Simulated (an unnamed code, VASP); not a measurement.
# Cross-check of Li2O between VASP and the unnamed code

Aim: how closely do two programs agree when they are given the same cell, functional and k mesh? The cell comes out of the VASP series on this material, whose earlier steps may have relaxed, scaled or displaced it; both programs get it as it stands.

Program: the unnamed code. Level of theory: plane waves, with VASP 6.6.1 beside it; relaxation of cell and atoms at LDA and band structure at r2SCAN-EpsX. Results are calculated unless marked as measured.

### 1. The starting structure

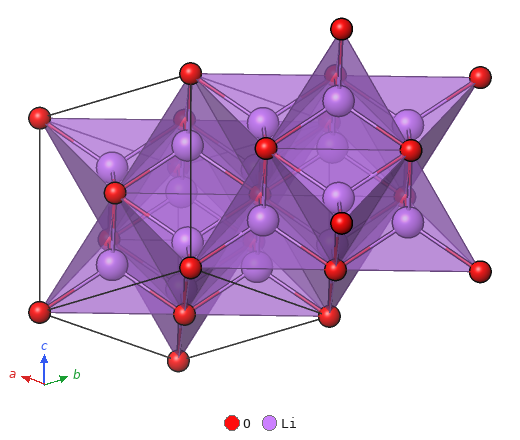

The starting structure, seen from a free direction (oxygen red, lithium purple). 1×2×1 cells are drawn. This picture shows the conventional cell, with its axes. Some periodic images of atoms are drawn too.

As a file:

```
O Li
1.0
     0.00000    2.24239    2.24239
     2.24239    0.00000    2.24239
     2.24239    2.24239    0.00000
O Li
1 2
Direct
  0.00000 0.00000 0.00000
  0.75000 0.75000 0.75000
  0.25000 0.25000 0.25000
```

### 2. VASP: relaxation of cell and atoms, LDA

The relaxed volume is the usual yardstick between codes: its relative difference is about their pressure difference at one cell divided by the bulk modulus.

Lines of VASP's logs that name or quote its potential files are left out.

File INCAR:

```
SYSTEM = Li2O
PREC = Accurate
ENCUT = 650
EDIFF = 1E-06
NELM = 100
ISMEAR = 0
SIGMA = 0.03
LREAL = .FALSE.
ALGO = Normal
GGA = CA
NBANDS = 12
LORBIT = 11
LWAVE = .FALSE.
LCHARG = .FALSE.
KPAR = 4
IBRION = 2
NSW = 50
ISIF = 3
EDIFFG = -0.006
```

File POSCAR:

```
Li2O
1.0
    0.0000000000      2.2423931621      2.2423931621
    2.2423931621      0.0000000000      2.2423931621
    2.2423931621      2.2423931621      0.0000000000
O Li
1 2
Direct
    0.0000000000      0.0000000000      0.0000000000
    0.7500000000      0.7500000000      0.7500000000
    0.2500000000      0.2500000000      0.2500000000
```

File KPOINTS:

```
Automatic mesh
0
Gamma
8 8 8
0 0 0
```

The projector-augmented-wave data sets are O and Li_sv (LDA family, release 64).

Started as:

```sh
mpirun -np 4 vasp_std
```

Numbers of over 12 decimals in the logs are rounded to 6 here.

Log:

```text
[banner, memory and clock lines left out]
running    4 mpi-ranks, on    1 nodes
 distrk:  each k-point on    1 cores,    4 groups
 distr:  one band on    1 cores,    1 groups

 POSCAR found type information on POSCAR O Li
 POSCAR found :  2 types and       3 ions
 LDA part: xc-table for (Slater(with rela. corr.)+CA(PZ))
 , standard interpolation
 POSCAR, INCAR and KPOINTS ok, starting setup
 FFT: planning ... GRIDC
 FFT: planning ... GRID_SOFT
 FFT: planning ... GRID
 WAVECAR not read
 entering main loop
       N       E                     dE             d eps       ncg     rms          rms(c)
DAV:   1     0.521191140488E+02    0.52119E+02   -0.67958E+03   696   0.127E+03
DAV:   2    -0.113435995846E+02   -0.63463E+02   -0.60186E+02   820   0.257E+02
DAV:   3    -0.174095067449E+02   -0.60659E+01   -0.60059E+01  1252   0.598E+01
DAV:   4    -0.175068251185E+02   -0.97318E-01   -0.97300E-01   852   0.870E+00
DAV:   5    -0.175074889873E+02   -0.66387E-03   -0.66386E-03   916   0.561E-01    0.729E+00
DAV:   6    -0.158312028249E+02    0.16763E+01   -0.81165E+00   716   0.162E+01    0.275E+00
DAV:   7    -0.157791444167E+02    0.52058E-01   -0.19122E-01   808   0.331E+00    0.144E+00
DAV:   8    -0.157555944914E+02    0.23550E-01   -0.65538E-02   880   0.241E+00    0.362E-01
DAV:   9    -0.157542407357E+02    0.13538E-02   -0.55677E-03   812   0.672E-01    0.101E-01
DAV:  10    -0.157543385429E+02   -0.97807E-04   -0.27791E-04   832   0.153E-01    0.371E-02
DAV:  11    -0.157543211937E+02    0.17349E-04   -0.26590E-05   796   0.610E-02    0.821E-03
DAV:  12    -0.157543209156E+02    0.27818E-06   -0.29750E-06   808   0.194E-02
   1 F= -.15754321E+02 E0= -.15754321E+02  d E =-.157543E+02
 curvature:   0.00 expect dE= 0.000E+00 dE for cont linesearch  0.000E+00
 trial: gam= 0.00000 g(F)=  0.599E-49 g(S)=  0.788E-06 ort = 0.000E+00 (trialstep = 0.100E+01)
 search vector abs. value=  0.788E-06
 reached required accuracy - stopping structural energy minimisation
```

From OUTCAR (step 2):

```text
ion  position               nearest neighbor table
   1  0.000  0.000  0.000-   2 1.94   2 1.94   2 1.94   2 1.94   3 1.94   3 1.94   3 1.94   3 1.94

  LATTYP: Found a face centered cubic cell.
 ALAT       =     4.4847863242

 Subroutine GETGRP returns: Found 48 space group operations
 (whereof 48 operations were pure point group operations)

The static configuration has the point symmetry O_h .

 Found     29 irreducible k-points:

   k-points           NKPTS =     29   k-points in BZ     NKDIM =     29   number of bands    NBANDS=     12

   dimension x,y,z NGX =    28 NGY =   28 NGZ =   28
   dimension x,y,z NGXF=    56 NGYF=   56 NGZF=   56

   ENCUT  =  650.0 eV  47.77 Ry    6.91 a.u.   6.59  6.59  6.59*2*pi/ulx,y,z

   NELECT =      12.0000    total number of electrons

 k-points in reciprocal lattice and weights: Automatic mesh
   0.00000000  0.00000000  0.00000000       0.002
   0.12500000  0.00000000  0.00000000       0.016
   0.25000000  0.00000000  0.00000000       0.016
   0.37500000  0.00000000  0.00000000       0.016
   0.50000000  0.00000000  0.00000000       0.008
   0.12500000  0.12500000  0.00000000       0.012
   0.25000000  0.12500000  0.00000000       0.047
   0.37500000  0.12500000  0.00000000       0.047
   0.50000000  0.12500000  0.00000000       0.047
[...]
-0.37500000  0.50000000  0.12500000       0.023
  -0.25000000  0.50000000  0.25000000       0.012

 average (electrostatic) potential at core
       1 -71.5807       2 -62.6032       3 -62.6032

 E-fermi :   1.8263

 k-point     1 :       0.0000    0.0000    0.0000
  band No.  band energies     occupation
    ...
      2     -39.6168      2.00000
      3     -13.5951      2.00000
      4       1.6477      2.00000
      5       1.6477      2.00000
      6       1.6477      2.00000
      7       7.5847      0.00000
      8      13.7272      0.00000
      9      13.7272      0.00000
     10      13.7272      0.00000
     11      21.3069      0.00000
    ...

 k-point     2 :       0.1250    0.0000    0.0000
  band No.  band energies     occupation
    ...
      2     -39.6322      2.00000
      3     -13.5662      2.00000
      4       1.0981      2.00000
      5       1.5638      2.00000
      6       1.5638      2.00000
      7       7.9732      0.00000
      8      13.8343      0.00000
      9      13.9692      0.00000
     10      13.9692      0.00000
     11      19.8530      0.00000
    ...

 k-point     3 :       0.2500    0.0000    0.0000
  band No.  band energies     occupation
    ...
      2     -39.6774      2.00000
      3     -13.4912      2.00000
      4      -0.0370      2.00000
      5       1.3745      2.00000
      6       1.3745      2.00000
      7       8.9307      0.00000
      8      13.8101      0.00000
      9      14.2654      0.00000
     10      14.2654      0.00000
     11      18.9580      0.00000
    ...

  Total        0.0040424      0.0040424      0.0040424      0.0000000      0.0000000     -0.0000000
  in kB        0.2872020      0.2872020      0.2872020      0.0000000      0.0000000     -0.0000000
  external PRESSURE =       0.2872020 kB  Pullay stress =       0.0000000 kB

  energy-cutoff  :      650.00
  volume of cell :       22.55
      direct lattice vectors                 reciprocal lattice vectors
     0.000000000  2.242393162  2.242393162    -0.222976063  0.222976063  0.222976063
     2.242393162  0.000000000  2.242393162     0.222976063 -0.222976063  0.222976063
     2.242393162  2.242393162  0.000000000     0.222976063  0.222976063 -0.222976063

 POSITION                                       TOTAL-FORCE (eV/Angst)
 -----------------------------------------------------------------------------------
      0.00000      0.00000      0.00000        -0.000000     -0.000000     -0.000000
      3.36359      3.36359      3.36359        -0.000000      0.000000      0.000000
      1.12120      1.12120      1.12120         0.000000      0.000000     -0.000000
 -----------------------------------------------------------------------------------
    total drift:                                0.000000      0.000000      0.000000

  FREE ENERGIE OF THE ION-ELECTRON SYSTEM (eV)
  ---------------------------------------------------
  free  energy   TOTEN  =       -15.7543209156 eV

  energy  without entropy=      -15.7543209156  energy(sigma->0) =      -15.75432092

 reached required accuracy - stopping structural energy minimisation

 total charge
# of ion       s       p       d       tot
------------------------------------------
    1        1.519   3.517   0.000   5.036
    2        2.042   0.124   0.000   2.166
    3        2.042   0.124   0.000   2.166
--------------------------------------------------
tot          5.604   3.765   0.000   9.369

[... 3 further parts left out ...]
```

### 3. The unnamed code: relaxation of cell and atoms, LDA

The unnamed code runs on its default PAW (the set named soft_2) files.

The same cell, functional (in two slightly different forms), mesh and smearing now go to the unnamed code, which takes its cutoff from its data sets.

File input.yaml:

```yaml
crystal:
  lattice:
    - [0.0, 2.2423931621, 2.2423931621]
    - [2.2423931621, 0.0, 2.2423931621]
    - [2.2423931621, 2.2423931621, 0.0]
  atoms:
    - { symbol: O, position: [0.0, 0.0, 0.0] }
    - { symbol: Li, position: [0.75, 0.75, 0.75] }
    - { symbol: Li, position: [0.25, 0.25, 0.25] }
hamiltonian:
  xc: lda
  pseudopotentials: { kind: paw }
kpoints:
  mp_grid: { grid: [8, 8, 8] }
scf:
  occupations: { method: gaussian, width: 0.03 }
relax:
  f_tol: 0.01
  max_steps: 60
  cell: { stress_tol: 0.05 }
output:
  forces: true
  stress: true
```

Started as:

```sh
dft run input.yaml --threads 4 --pin off --max-ram 9216MiB --backend cpu --events-out ev --progress --plain --runs-dir out
```

Log:

```text
Engine: dft, x86_64-unknown-linux-gnu
Pseudopotentials: kind: paw
Pseudopotential: O, paw, valence charge 6, recommended cutoff 420 eV (normal), O.paw
Pseudopotential: Li, paw, valence charge 3, recommended cutoff 420 eV (normal), Li.paw
Functional definition: SPW92
  exchange = slater_x
  correlation = pw_c
Crystal: 3 atoms, lattice volume = 22.551 Å³
Basis set: ecut = 420 eV, 459 PW (Γ)
Bands: 10, of which v1, the nominal top of the filled ones, is band 6 counted from 1 (5 counted from 0)
Symmetry: 48 space group operations
Space group: Fm-3m (ITA 225), of the structure as read, at distance tolerance 2.8e-5 Å
k-points: 29 of 512
Non-local potential: O, projectors of the file, l = 0: 2, l = 1: 2, l = 2: 1
Non-local potential: Li, projectors of the file, l = 0: 3, l = 1: 2, l = 2: 1
PAW form: soft (Blöchl's): semilocal exchange-correlation on the pseudo side does not see the compensation charge
PAW frozen core: O, regenerated for the run's functional, and the local potential with it (the file was generated under x = pbe(κ = 0.804, μ = 0.219515), c = pbe(β = 0.066725))
PAW one-centre angular grid: O, 110 points (default); XC on 64 Gauss nodes
PAW one-centre angular grid: Li, 110 points (default); XC on 64 Gauss nodes
Initial density: superposition of atomic densities (neutral atoms: chi_scale 0, normalization atom), corrected by the library's trained network
Initial wavefunctions: pseudopotential atomic-orbital guess
Functional: x = slater, c = lda
SCF iter   1: F=—  HF=-961.945552 eV  |F-HF|=—  |Δ(HF+E_count)|=         —  Δρ=1.68e-2  dr2=5.46e-2  ethr=1.77e-3  ⟨swp⟩=4.4  Hψ=1636  notcnv=0
preconditioner: auto → none  [insulator: Δε(μ)=4.725 eV  Ē_g=16.293 eV  σ=0.030 eV  W_gap=1.00  n_scr=8 (ndim 8)  ℏωp=22.1 eV  f_vac=0.000  D(μ)=0.00/eV (n_scr^D=0)  ε∞_Penn≈2.8]
SCF iter   2: F=—  HF=-961.923855 eV  |F-HF|=—  |Δ(HF+E_count)|=   2.17e-2  Δρ=5.49e-3  dr2=6.14e-3  ethr=4.55e-4  ⟨swp⟩=2.0  Hψ=618  notcnv=0
SCF iter   3: F=—  HF=-961.920667 eV  |F-HF|=—  |Δ(HF+E_count)|=   3.19e-3  Δρ=6.66e-4  dr2=5.16e-5  ethr=5.12e-5  ⟨swp⟩=2.2  Hψ=563  notcnv=0
SCF iter   4: F=—  HF=-961.920650 eV  |F-HF|=—  |Δ(HF+E_count)|=   1.73e-5  Δρ=5.33e-5  dr2=5.97e-7  ethr=4.30e-7  ⟨swp⟩=1.8  Hψ=359  notcnv=0
iter 5 did not close the SCF: its close was put off for the readings that it lacked (scf_convergence_deferred on its scf_iter line)
SCF iter   5: F=-961.920650 eV  HF=-961.920650 eV  |F-HF|=5.26e-9  |Δ(HF+E_count)|=   2.24e-8  Δρ=9.38e-6  dr2=1.04e-8  ethr=4.97e-9  ⟨swp⟩=2.2  Hψ=387  notcnv=0
SCF iter   6: F=-961.920650 eV  HF=-961.920650 eV  |F-HF|=4.72e-11  |Δ(HF+E_count)|=  5.79e-11  Δρ=8.09e-7  dr2=9.13e-11  ethr=8.63e-11  ⟨swp⟩=1.8  Hψ=840  notcnv=0
SCF 1 converged in 6 iterations: F = -961.920650 eV  dr2 = 9.13e-11
  greatest PAW one-centre occupation: 1.001 electrons in one spin orbital (limit 2), on the Li atom at site 2 (counted from 0), in its partial waves of l = 0
relax step   1: F+E_penalty+E_count = -961.92064988 eV  Δ(F+E_penalty+E_count) = +0.000e0 eV  max|allowed force component| = 1.850e-17 eV/Å  Δτ_max = 0.0000 Å  P = +0.566 GPa  Ω = 22.551 Å³  (6 SCF iters, dr2 threshold 1.00e-7 eV, accepted)
[...]
relax step   2: F+E_penalty+E_count = -961.92057841 eV  Δ(F+E_penalty+E_count) = +7.147e-5 eV  max|allowed force component| = 2.190e-16 eV/Å  Δτ_max = 0.0000 Å  P = +0.389 GPa  Ω = 22.590 Å³  energy of the carried Pulay correction = -1.871e-4 eV  (7 SCF iters, dr2 threshold 3.00e-7 eV, accepted)
[...]
relax step   3: F+E_penalty+E_count = -961.92027128 eV  Δ(F+E_penalty+E_count) = +3.071e-4 eV  max|allowed force component| = 5.011e-17 eV/Å  Δτ_max = 0.0000 Å  P = +0.003 GPa  Ω = 22.675 Å³  energy of the carried Pulay correction = -5.984e-4 eV  (6 SCF iters, dr2 threshold 3.00e-7 eV, accepted)
[...]
relax step   4: F+E_penalty+E_count = -961.92094535 eV  Δ(F+E_penalty+E_count) = -6.741e-4 eV  max|allowed force component| = 5.705e-17 eV/Å  Δτ_max = 0.0000 Å  P = +0.045 GPa  Ω = 22.675 Å³  stress off target by 4.46e-2 GPa  SCF on the basis re-selected at this cell (its energy is not comparable with the rows above)  (8 SCF iters)
basis re-selected at this cell: Δ(F+E_penalty+E_count) = -6.741e-4 eV, ΔP = +0.042 GPa vs the last step (what re-selecting the basis moved, of the pressure what is left beyond the Pulay correction that the steps carried, after the strain that the cell walked since its last selection, with what the two solves' SCF thresholds leave and, on support functions, any second-order correction that the steps lacked; it is no m [...]
SCF converged after 8 iterations
Free energy (F): -961.920945 eV
Harris-Foulkes:  -961.920945 eV  (|F-HF|=3.41e-13)
Internal energy: -961.920945 eV  (E = F + TS)
E sigma→0 (E₀):  -961.920945 eV
Fermi energy:    5.628151 eV
--- Per-component energies (eV) ---
  E_band       = -166.187625
  E_kinetic    = 223.169007
  E_local      = -546.862825  (includes V_loc(G=0)·N_el)
  E_nonlocal   = -15.468899
  E_hartree    = 178.688417
  E_xc         = -96.300909
  E_vxc        = -124.291938  (∫ρ·V_xc dr)
  E_paw        = -184.550354  (= ΣΔE_a)
  E_vpaw       = -60.112356  (= ΣTr[D̂ρ^β])
  E_aug_tail   = 0.002552  (compensation charges beyond the density's cutoff)
  E_ewald      = -520.694856
  E_core_change = 0.096921  (= ΣΔE_core)
  E_smearing   = -0.000000  (= −TS)
  E_closure    = -0.000000  (closes the sum)
  Σ components = -961.920945   (vs F -961.920945, Δ=0.00e0)
--- Forces (eV/Å), atoms counted from 1 ---
  atom   1  O     -0.00000000     0.00000000    -0.00000000
  atom   2  Li     0.00000000     0.00000000    -0.00000000
  atom   3  Li    -0.00000000    -0.00000000     0.00000000
  max |Σ_I F_I| component: 3.70e-17 eV/Å
--- Stress (GPa, compression-positive) ---
        0.044596       0.000000      -0.000000
       -0.000000       0.044596       0.000000
       -0.000000      -0.000000       0.044596
  P = ⅓ Tr σ = 0.0446 GPa (0.446 kbar)
--- Relaxed structure (3 steps of the walk, 3 accepted, 1 SCFs on fresh bases) ---
  F+E_penalty+E_count = -961.92094535 eV   max|allowed force component| = 5.705e-17 eV/Å   (the final SCF, on the basis selected at the relaxed cell)
  cell:  # Å, volume = 22.6753 Å³
    - [0, 2.246507, 2.246507]
    - [2.246507, 0, 2.246507]
    - [2.246507, 2.246507, 0]
  atoms:
    - { symbol: O, position: [0, 0, 0] }
    - { symbol: Li, position: [0.75, 0.75, 0.75] }
    - { symbol: Li, position: [0.25, 0.25, 0.25] }
```

Elapsed: 0.71 s, on 4 threads of Intel Xeon 6975P-C (Granite Rapids), shared host; peak memory 0.33 GiB; 1.4 s of CPU time.

### 4. Comparison

Known differences besides the PAW data sets themselves: the two LDA forms differ slightly; both relaxations stop at a tolerance, which leaves soft axes loose, and VASP keeps its plane-wave basis; the cutoff is 420 eV in the unnamed code and 650 eV in VASP; the unnamed code makes its cores anew for this functional, VASP keeps those of its LDA data sets; the unnamed code adds a Pulay correction to the stress that steers its cell, VASP none. Total energies have different zeros and are not compared.

Compared:

| quantity | unnamed code | VASP | difference |
| --- | --- | --- | --- |
| volume (Å³) | 22.68 | 22.55 | +0.55 % |
| edge a after relaxation, in the typed setting (Å) | 3.177 | 3.171 | +0.18 % |

The walks stopped with 0.04 GPa left in the unnamed code and 0.03 GPa in VASP; each walk ends within a tolerance, so the volume difference is uncertain by about these residues over the bulk modulus, most in soft cells.

(Continued in part 2 of 2.)

[Lines on the potential files, build, host, timing and source positions are cut from VASP's logs without a mark.]

[Logs are printed without paths, hosts, clocks, repeated set-up lines and the standing remarks that a program may print on its own settings, such as how far it seeks lower states.]

[Hosts, paths, dates, database ids (printed as entryN), source tags and the programs' standing remarks are cut or masked in the printed files.]
